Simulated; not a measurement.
# SiRh: optical spectrum from first principles

Aim: the dielectric function of SiRh, and the optical constants that follow from it.

Main program and level: unnamed code; DFT, PBEsol, plane-wave PAW, default files, scalar-relativistic, independent-particle optical response without local fields.

### 1. The structure

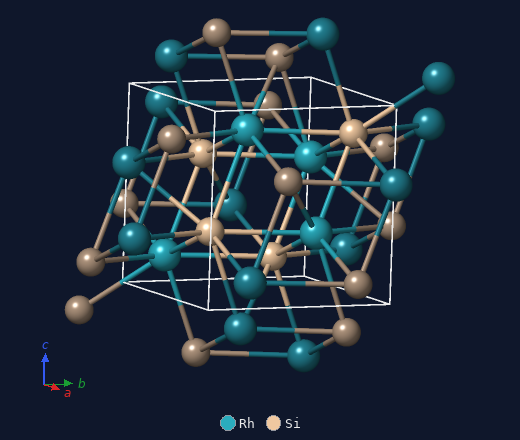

The starting structure, seen slightly off an axis (rhodium blue, silicon light orange). Some periodic images of atoms are drawn too.

### 2. Ground state and bands

The self-consistent density comes first; it also tells whether there is a gap, which decides the occupations and the need for a Drude term.

This step: DFT, PBEsol, plane-wave PAW, default files, scalar-relativistic, ground state.

Contents of input.yaml:

```yaml
crystal:
  lattice:
    - [4.68607869, 0.0, 0.0]
    - [0.0, 4.68607869, 0.0]
    - [0.0, 0.0, 4.68607869]
  atoms:
    - { symbol: Rh, position: [0.15329273, 0.15329273, 0.15329273] }
    - { symbol: Rh, position: [0.34670727, 0.84670727, 0.65329273] }
    - { symbol: Rh, position: [0.65329273, 0.34670727, 0.84670727] }
    - { symbol: Rh, position: [0.84670727, 0.65329273, 0.34670727] }
    - { symbol: Si, position: [0.84190112, 0.84190112, 0.84190112] }
    - { symbol: Si, position: [0.65809888, 0.15809888, 0.34190112] }
    - { symbol: Si, position: [0.34190112, 0.65809888, 0.15809888] }
    - { symbol: Si, position: [0.15809888, 0.34190112, 0.65809888] }
kpoints:
  mp_grid: { grid: [5, 5, 5] }
  band_path:
    path:
      - [[0.0, 0.0, 0.0], [0.0, 0.5, 0.0], [0.5, 0.5, 0.0], [0.0, 0.0, 0.0], [0.5, 0.5, 0.5], [0.0, 0.5, 0.0]]
      - [[0.5, 0.5, 0.0], [0.5, 0.5, 0.5]]
    npoints: 11
scf:
  occupations: { method: fermi_dirac, width: 0.05 }
  n_extra_bands: 12
hamiltonian:
  xc: pbesol
  pseudopotentials: { kind: paw }
output:
  forces: true
  stress: true
  populations: true
  write_bands: true
  write_density: true
  write_potential: true
  elf: true
  volumetric_format: npy
```

Launch:

```sh
$ dft run input.yaml --threads 8 --pin off --max-ram 16384MiB --backend cpu --events-out ev --progress --plain --runs-dir out
```

Numbers of over 12 decimals in the logs are rounded to 6 here.

The log of the run:

```text
scf.n_extra_bands = 12 over 42 filled bands (N_el = 84.0): the run solves 54 bands
Engine: dft, aarch64-unknown-linux-gnu
Pseudopotentials: kind: paw
Pseudopotential: Rh, paw, valence charge 17, recommended cutoff 420 eV (normal), Rh.paw
Pseudopotential: Si, paw, valence charge 4, recommended cutoff 420 eV (normal), Si.paw
Functional definition: PBEsol
  exchange = pbesol_x
  correlation = pbesol_c
Crystal: 8 atoms, lattice volume = 102.903 Å³
Basis set: ecut = 420 eV, 2007 PW (Γ), exchange–correlation on 64×64×64 points (8 copies of the dense FFT grid, shifted against one another)
Bands: 54, of which v1, the nominal top of the filled ones, is band 42 counted from 1 (41 counted from 0)
Symmetry: 12 space group operations
Space group: P213 (ITA 198), of the structure as read, at distance tolerance 4.7e-5 Å
k-points: 11 of 125 (time reversal used)
Non-local potential: Rh, projectors of the file, l = 0: 3, l = 1: 2, l = 2: 2, l = 3: 1
Non-local potential: Si, projectors of the file, l = 0: 2, l = 1: 2, l = 2: 2
PAW form: soft (Blöchl's): semilocal exchange-correlation on the pseudo side does not see the compensation charge
PAW frozen core: Rh, regenerated for the run's functional, and the local potential with it (the file was generated under x = pbe(κ = 0.804, μ = 0.219515), c = pbe(β = 0.066725))
PAW frozen core: Si, regenerated for the run's functional, and the local potential with it (the file was generated under x = pbe(κ = 0.804, μ = 0.219515), c = pbe(β = 0.066725))
PAW one-centre angular grid: Rh, 590 points (default); XC on 64 Gauss nodes
PAW one-centre angular grid: Si, 110 points (default); XC on 64 Gauss nodes
Initial density: superposition of atomic densities (neutral atoms: chi_scale 0, normalization atom), corrected by the library's trained network
Initial wavefunctions: pseudopotential atomic-orbital guess
Functional: x = pbesol(κ = 0.804, μ = 0.123457), c = pbesol(β = 0.046)
SCF iter   1: F=—  HF=-27848.037549 eV  |F-HF|=—  |Δ(HF+E_count)|=         —  Δρ=8.83e-3  dr2=4.46e-2  ethr=1.77e-3  ⟨swp⟩=6.0  Hψ=2327  notcnv=0  defer=3
preconditioner: auto → Resta (q_TF=auto, 2.638 Å⁻¹)  ε∞=11.0  [insulator: Δε(μ)=0.199 eV  Ē_g=8.338 eV  σ=0.050 eV  W_gap=0.64  n_scr=26 (ndim 8)  ℏωp=26.4 eV  f_vac=0.000  D(μ)=1.16/eV (n_scr^D=6)  ε∞_Penn≈11.0]
SCF iter   2: F=—  HF=-27848.030768 eV  |F-HF|=—  |Δ(HF+E_count)|=   6.78e-3  Δρ=4.20e-3  dr2=8.32e-3  ethr=5.31e-5  ⟨swp⟩=2.4  Hψ=987  notcnv=0  defer=22
SCF iter   3: F=—  HF=-27848.029524 eV  |F-HF|=—  |Δ(HF+E_count)|=   1.24e-3  Δρ=7.30e-4  dr2=2.97e-4  ethr=9.90e-6  ⟨swp⟩=2.0  Hψ=749  notcnv=0  defer=22
SCF iter   4: F=—  HF=-27848.029489 eV  |F-HF|=—  |Δ(HF+E_count)|=   3.50e-5  Δρ=1.36e-4  dr2=1.64e-5  ethr=3.54e-7  ⟨swp⟩=2.2  Hψ=861  notcnv=0  defer=22
SCF iter   5: F=—  HF=-27848.029517 eV  |F-HF|=—  |Δ(HF+E_count)|=   2.77e-5  Δρ=1.91e-5  dr2=3.07e-7  ethr=1.96e-8  ⟨swp⟩=2.0  Hψ=835  notcnv=0  defer=22
SCF iter   6: F=-27848.029516 eV  HF=-27848.029516 eV  |F-HF|=2.50e-9  |Δ(HF+E_count)|=   7.92e-8  Δρ=3.75e-6  dr2=9.54e-9  ethr=1.19e-10  ⟨swp⟩=12.5  Hψ=3854  notcnv=0
SCF 1 converged in 6 iterations: F = -27848.029516 eV  dr2 = 9.54e-9
  greatest PAW one-centre occupation: 1.000 electrons in one spin orbital (limit 2), on the Rh atom at site 3 (counted from 0), in its partial waves of l = 0
NSCF: frozen V_eff on 68 k-points
SCF converged after 6 iterations
Free energy (F): -27848.029516 eV
Harris-Foulkes:  -27848.029516 eV  (|F-HF|=2.50e-9)
Internal energy: -27848.018763 eV  (E = F + TS)
E sigma→0 (E₀):  -27848.024139 eV
Entropy (-TS):   -0.010754 eV (-1.344 meV/atom)
Fermi energy:    18.222391 eV
--- Per-component energies (eV) ---
  E_band       = -448.717435
  E_kinetic    = 2485.143945
  E_local      = -8407.244593  (includes V_loc(G=0)·N_el)
  E_nonlocal   = 1523.194390
  E_hartree    = 3183.629954
  E_xc         = -1113.613624
  E_vxc        = -1315.945176  (∫ρ·V_xc dr)
  E_paw        = -16093.551772  (= ΣΔE_a)
  E_vpaw       = -1101.129469  (= ΣTr[D̂ρ^β])
  E_aug_tail   = 0.003235  (compensation charges beyond the density's cutoff)
  E_ewald      = -9426.811340
  E_core_change = 1.231041  (= ΣΔE_core)
  E_smearing   = -0.010754  (= −TS)
  E_closure    = 0.000000  (closes the sum)
  Σ components = -27848.029516   (vs F -27848.029516, Δ=0.00e0)
--- Forces (eV/Å), atoms counted from 1 ---
  atom   1  Rh    -0.02005596    -0.02005596    -0.02005596
  atom   2  Rh     0.02005596     0.02005596    -0.02005596
  atom   3  Rh    -0.02005596     0.02005596     0.02005596
  atom   4  Rh     0.02005596    -0.02005596     0.02005596
  atom   5  Si     0.00291930     0.00291930     0.00291930
  atom   6  Si    -0.00291930    -0.00291930     0.00291930
  atom   7  Si     0.00291930    -0.00291930    -0.00291930
  atom   8  Si    -0.00291930     0.00291930    -0.00291930
  max |Σ_I F_I| component: 9.58e-17 eV/Å
--- Stress (GPa, compression-positive) ---
       -2.149040      -0.000000       0.000000
       -0.000000      -2.149040       0.000000
        0.000000       0.000000      -2.149040
  P = ⅓ Tr σ = -2.1490 GPa (-21.490 kbar)
--- Band table (eV; the first three rows and the last of 11) ---
  k-point 0: bands = [... 38 lower, 16.7987, 16.7987, 18.2796, 18.2796, 18.2796, 20.5252, 20.5252, 20.5252, ... 8 higher]
  k-point 1: bands = [... 38 lower, 16.9072, 17.1364, 17.9736, 18.0505, 19.1314, 20.0024, 20.3027, 20.8845, ... 8 higher]
  k-point 2: bands = [... 38 lower, 17.0272, 17.1494, 17.5418, 17.6812, 19.5346, 19.9468, 19.9475, 20.2193, ... 8 higher]
  k-point 10: bands = [... 38 lower, 16.2810, 16.4510, 17.4924, 17.6038, 18.2563, 18.4781, 21.2332, 21.6065, ... 8 higher]
--- Löwdin populations: 8 sites ---
  site symbol       q [e]
     0     Rh     16.8645
     1     Rh     16.8645
     2     Rh     16.8645
     3     Rh     16.8645
     4     Si      3.9445
     5     Si      3.9445
     6     Si      3.9445
     7     Si      3.9445
  spilling = 0.009092 (of n_electrons = 84.000000)
```

Elapsed: 3.7 s, on 8 threads of Arm Neoverse V2, shared host; peak memory 0.69 GiB.

Numbers from this step:

```
free energy         : -27848.0295 eV
Fermi energy        : 18.22 eV
electrons           : 84
symmetry operations : 12
pressure            : -2.149 GPa
volume              : 102.9 Å³
gap on the path     : 0 eV
```

There are states at the Fermi level within the smearing, so the occupations stay smeared and the carriers get a Drude term. The cell is left with a pressure of -2.1 GPa and forces up to 0.03 eV/Å, as it stands unrelaxed at this level.

Electronic bands along the path, in eV, zero at the Fermi level; # counts the bands kept:

```
    point    #23    #24    #25    #26    #27    #28   #29   #30
        Γ  -1.42  -1.42   0.06   0.06   0.06   2.30  2.30  2.30
        X  -1.11  -1.11  -0.71  -0.71   1.50   1.50  1.79  1.79
        M  -1.71  -1.71   0.00   0.00   0.63   0.63  2.31  2.31
        Γ  -1.42  -1.42   0.06   0.06   0.06   2.30  2.30  2.30
        R  -1.99  -1.99  -0.46  -0.46  -0.46  -0.46  4.20  4.20
        X  -1.11  -1.11  -0.71  -0.71   1.50   1.50  1.79  1.79
jump to M  -1.71  -1.71   0.00   0.00   0.63   0.63  2.31  2.31
        R  -1.99  -1.99  -0.46  -0.46  -0.46  -0.46  4.20  4.20
```

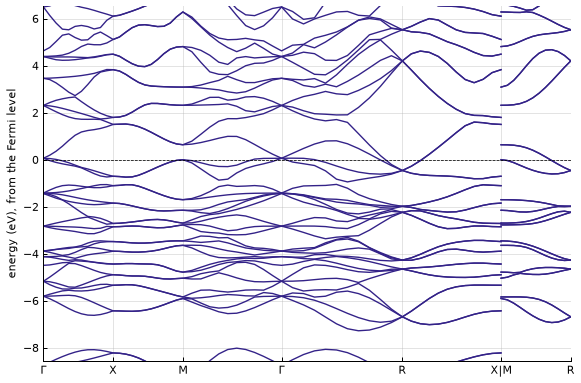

Electronic bands along the path.

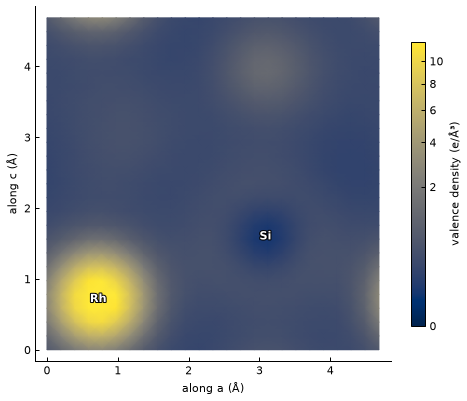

Valence density in the ac plane at fractional y = 0.153, with atoms of Rh and Si within 0.2 Å of it. It is the smooth field of the valence electrons, not physical close to the nuclei. The colour scale is stretched toward low values.

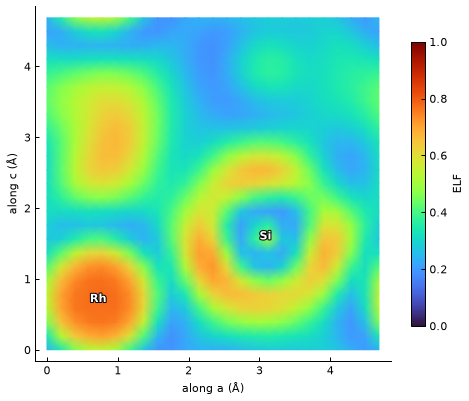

ELF in the ac plane at fractional y = 0.153, with atoms of Rh and Si within 0.2 Å of it. It is the smooth field of the valence electrons, not physical close to the nuclei.

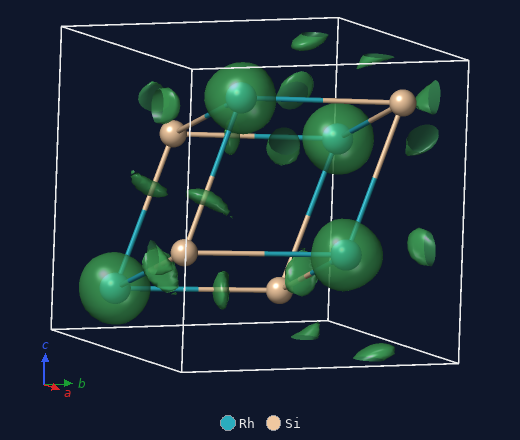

Surface of ELF = 0.69.

### 3. Spectrum

The spectrum is a sum over vertical transitions between filled and empty bands at the fixed density, so many empty bands are needed.

This step: DFT, PBEsol, plane-wave PAW, default files, scalar-relativistic, independent-particle optical response without local fields.

input.yaml, the sections that differ from step 2:

```yaml
kpoints:
  mp_grid: { grid: [6, 6, 6] }
scf:
  occupations: { method: fermi_dirac, width: 0.05 }
output:
  optics:
    e_range: [0, 20]
    de: 0.05
    sigma: 0.1
    drude_damping: 0.05
    nscf_kmesh: { grid: [8, 8, 8] }
    bands: { spectra_wanted_up_to: 20 }
# crystal, hamiltonian: as in step 2
```

The log of the run:

```text
[...]
Crystal: 8 atoms, lattice volume = 102.903 Å³
Basis set: ecut = 420 eV, 2007 PW (Γ)
Bands: 51, of which v1, the nominal top of the filled ones, is band 42 counted from 1 (41 counted from 0)
[... 1 set-up line as in the run before ...]
[...]
k-points: 24 of 216 (time reversal used)
[...]
SCF iter   1: F=—  HF=-27848.037958 eV  |F-HF|=—  |Δ(HF+E_count)|=         —  Δρ=8.82e-3  dr2=4.44e-2  ethr=1.77e-3  ⟨swp⟩=6.5  Hψ=4711  notcnv=0  defer=2
[...]
SCF iter   9: F=-27848.029774 eV  HF=-27848.029774 eV  |F-HF|=0.00e0  |Δ(HF+E_count)|=  4.37e-11  Δρ=1.33e-7  dr2=7.44e-12  ethr=1.00e-12  ⟨swp⟩=7.0  Hψ=4117  notcnv=0
SCF 1 converged in 9 iterations: F = -27848.029774 eV  dr2 = 7.44e-12
[...]
NSCF: frozen V_eff on 45 k-points
output.optics: what the bands over the 101 summed would add to eps1, eps2 and the energy-loss function is held between a lower and an upper bound (8 Lanczos steps). eps1, eps2 and their loss function (loss_summed_bands) are given on every row as the summed bands alone make them. Along an axis, on a row where the two bounds hold the loss function to about 1 % of the greater of itself and 0.5 % of |1/eps|, its cell (loss_completed) is given, with the completed eps1 and eps2 that it is formed of (a cell that is left empty reads nan in the table and null in the record). The two bounds hold it so along every axis on all 400 rows up to 20.000 eV. [rest of the remark cut]
SCF converged after 9 iterations
Free energy (F): -27848.029774 eV
[...]
Internal energy: -27848.018593 eV  (E = F + TS)
E sigma→0 (E₀):  -27848.024183 eV
Entropy (-TS):   -0.011182 eV (-1.398 meV/atom)
Fermi energy:    18.255263 eV
[...]
--- Band table (eV; the first three rows and the last of 24) ---
  k-point 0: bands = [... 38 lower, 16.7987, 16.7987, 18.2795, 18.2795, 18.2795, 20.5251, 20.5251, 20.5251, ... 5 higher]
  k-point 1: bands = [... 38 lower, 16.8749, 17.1358, 18.0082, 18.1182, 18.9545, 20.0649, 20.3555, 20.8404, ... 5 higher]
  k-point 2: bands = [... 38 lower, 17.0409, 17.0715, 17.7064, 17.7992, 19.4720, 19.9362, 20.0763, 20.4449, ... 5 higher]
  k-point 23: bands = [... 38 lower, 16.2330, 16.2330, 17.7584, 17.7584, 17.7584, 17.7584, 22.4209, 22.4209, ... 5 higher]
```

The job ended after 2.1 min (8 threads; peak memory 2.5 GiB).

This step gave:

```
main peak of the optical conductivity above 1 eV, first axis : 7.141 eV
Drude plasma energy, first axis                              : 1.523 eV
bands summed                                                 : 101
spectra valid up to                                          : 28.49 eV
program's estimate of the k-sum error in Im epsilon          : 0.03 %
electrons in the f-sum                                       : 53.58
```

The Im ε, any direction has structure finer than the step of the table below, so its rows give means over 1 eV, whole bins alone (the curve runs from 0.3 to 20 eV). Peaks (eV: height): 1.1: 46.3, 2.4: 21.7.

Im ε, any direction against photon energy; means over each step:

```
photon energy (eV)  Im ε, any direction
                 1                 28.9
                 2                 14.6
                 3                 15.6
                 4                 11.8
                 5                 12.8
                 6                 12.8
                 7                 12.0
                 8                 8.55
                 9                 6.47
                10                 5.09
                11                 3.99
                12                 3.53
                13                 2.87
                14                 2.00
                15                 1.56
                16                 1.31
                17                 1.09
                18                0.897
                19                0.788
```

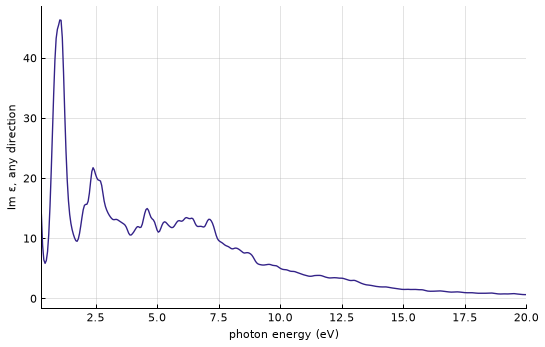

Im ε, any direction against photon energy.

Table of Re ε, any direction by photon energy:

```
photon energy (eV)  Re ε, any direction
                 2                 16.4
                 4                 6.70
                 6                 2.90
                 8                -2.65
                10                -2.83
                12                -2.05
                14                -1.84
                16                -1.19
                18               -0.639
                20               -0.179
```

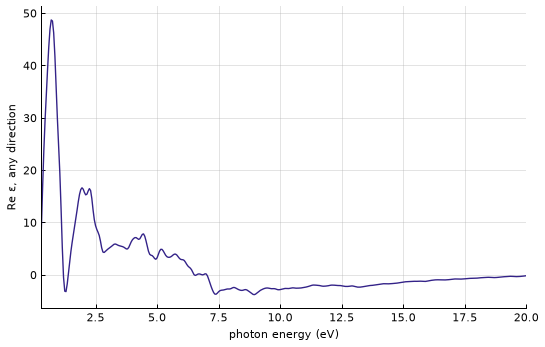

Re ε, any direction, plotted against photon energy.

Refractive index n and extinction k against photon energy:

```
photon energy (eV)      n      k
                 1   6.19   3.67
                 2   4.38   1.68
                 3   3.16   2.26
                 4   3.11   1.73
                 5   2.74   2.07
                 6   2.83   2.26
                 7   2.51   2.48
                 8   1.74   2.39
                 9   1.32   2.33
                10   1.21   2.07
                11   1.04   1.86
                12  0.982   1.73
                13  0.874   1.72
                14  0.647   1.50
                15  0.567   1.31
                16  0.507   1.20
                17  0.503   1.04
                18  0.468  0.926
                19  0.474  0.784
                20  0.490  0.648
```

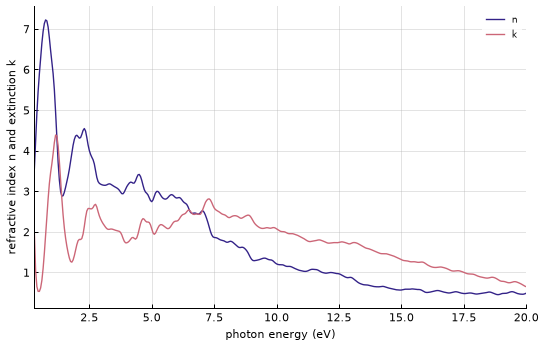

Refractive index n and extinction k, plotted against photon energy.

The reflectivity at normal incidence, any direction has structure finer than the step of the table below, so its rows give means over 1 eV, whole bins alone (the curve runs from 0.3 to 20 eV). Peaks (eV: height): 1.1: 63.8, 2.4: 50.1, 4.7: 44.3, 7.3: 52.2, 8.9: 51.4, 13.3: 50.0.

The reflectivity at normal incidence, any direction by photon energy; means over each step:

```
photon energy (eV)  reflectivity at normal incidence, any direction (%)
                 1                                                 58.0
                 2                                                 43.6
                 3                                                 44.7
                 4                                                 39.3
                 5                                                 41.8
                 6                                                 43.1
                 7                                                 47.7
                 8                                                 47.8
                 9                                                 48.3
                10                                                 46.3
                11                                                 44.7
                12                                                 43.4
                13                                                 47.2
                14                                                 47.9
                15                                                 45.5
                16                                                 42.9
                17                                                 40.3
                18                                                 36.5
                19                                                 31.8
```

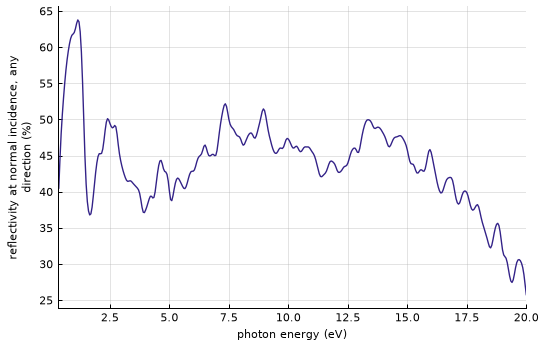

Reflectivity at normal incidence, any direction, plotted against photon energy.

Loss function −Im 1/ε at q → 0, any direction against energy loss; read off at these points:

```
energy loss (eV)  loss function −Im 1/ε at q → 0, any direction
               1                                         0.0170
               2                                         0.0304
               3                                         0.0627
               4                                         0.0670
               5                                         0.0814
               6                                         0.0742
               7                                         0.0802
               8                                          0.109
               9                                          0.119
              10                                          0.151
              11                                          0.187
              12                                          0.216
              13                                          0.217
              14                                          0.271
              15                                          0.355
              16                                          0.420
              17                                          0.585
              18                                          0.747
              19                                           1.06
              20                                           1.46
```

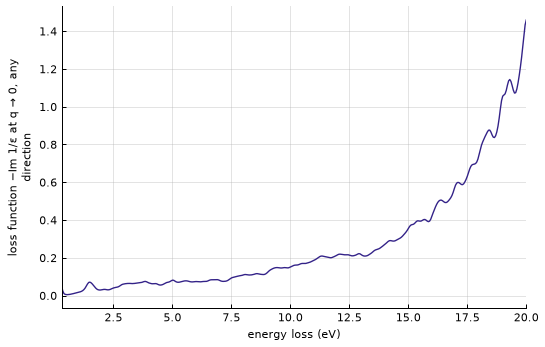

Loss function −Im 1/ε at q → 0, any direction against energy loss.

At chosen wavelengths:

```
wavelength (nm)     n      k  R (%)     1/α
            633  4.36  1.571   44.1   32 nm
            532  4.51  2.269   49.2   19 nm
            450  3.49  2.671   48.9   13 nm
            365  3.16  2.069   41.4   14 nm
            308  3.14  1.738   37.7   14 nm
            248  2.74  2.073   40.1  9.5 nm
            193  2.65  2.510   46.0  6.1 nm
```

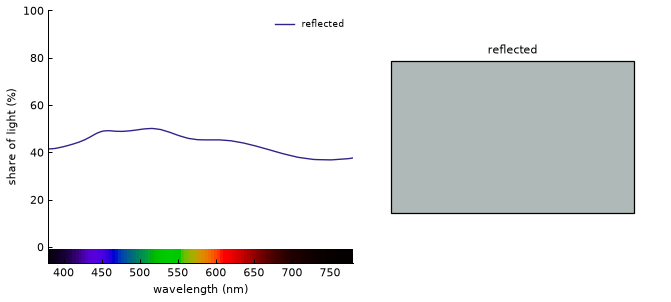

Light reflected across the visible range, with the colour that it makes of daylight (sRGB).

In reflection the computed colour is light grey: x = 0.305, y = 0.329, luminous reflectivity 47 %.

### 4. Outcome

| Property | Result |
| --- | --- |
| gap on the path | 0 eV |
| main peak of the optical conductivity above 1 eV, first axis | 7.14 eV |
| Drude plasma energy, first axis | 1.52 eV |

At this level (PBEsol, independent particles) SiRh is a metal with a Drude plasma energy of 1.5 eV; it reflects 47 % at 550 nm. Along x the bare Drude plasma energy is 1.5 eV; Re ε first rises through zero at 0.25 eV, far lower, because interband transitions screen the carriers. Im ε is 22 there, so the loss peak at that energy is weak. In reflection the computed colour is light grey: x = 0.305, y = 0.329, luminous reflectivity 47 %. In the base run ε includes the program's bounded estimate of what the bands above those summed add. The carriers' damping of 0.05 eV is typed, not computed; at 0.8 eV the carriers give 1 % of Im ε along the first axis; the rest comes from the sum over bands, which at low energy also holds close bands and the noise of the mesh. The Fermi-Dirac width of 0.05 eV acts as an electron temperature of 580 K in the carriers' term.

[Logs are printed without paths, hosts, clocks, repeated set-up lines and the standing remarks that a program may print on its own settings, such as how far it seeks lower states.]

[Hosts, paths, dates, database ids (printed as entryN), source tags and the programs' standing remarks are cut or masked in the printed files.]
